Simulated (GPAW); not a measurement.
# The Rh L₃ absorption edge of YRh beside the emission into the same level

YRh (space group Pm3̄m, No. 221), a = 3.407 Å. The absorbing Rh atom has eight Y at 2.95 Å and six Rh at 3.41 Å as nearest neighbours. The Rh L₃ edge was computed with LDA in GPAW, from dipole transitions into the empty bands. The core level stays filled, so the final states are those of the ground state. Each line is drawn as a Gaussian of 2.13 eV full width that widens to 3.5 eV at 25 eV.

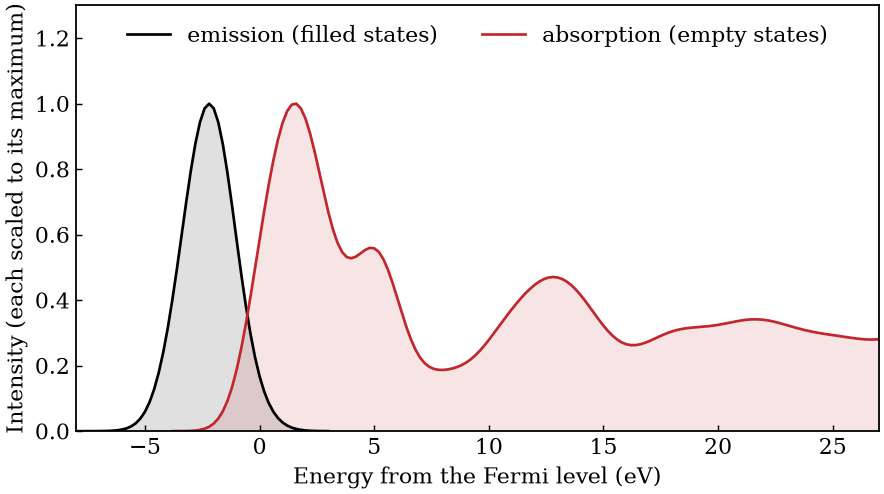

The emission is strongest 2.2 eV below the Fermi level, the absorption 1.5 eV above it. There is no gap on the mesh used, so the filled and empty parts meet. Both parts show the d and s character at the Rh atom: emission that of the filled bands, absorption that of the empty ones. Such bands belong to the neighbours as well. Only the L₃ part is shown: the L₂ edge isn't added. The missing core hole would change the absorption, in the first few eV most of all.

What the underlying runs cost (GPAW, LDA, YRh, 2 atoms, cutoff 430 eV), all on 4 MPI ranks of Intel Xeon Platinum 8488C (Sapphire Rapids), shared host:

| run | k-mesh | spectrum's k-mesh | empty bands | wall time |
| --- | --- | --- | --- | --- |
| SCF | 7×7×7 | – | – | 11 s |
| core-level spectrum | 10×10×10 | 8×8×8 | 37 | 18 s |
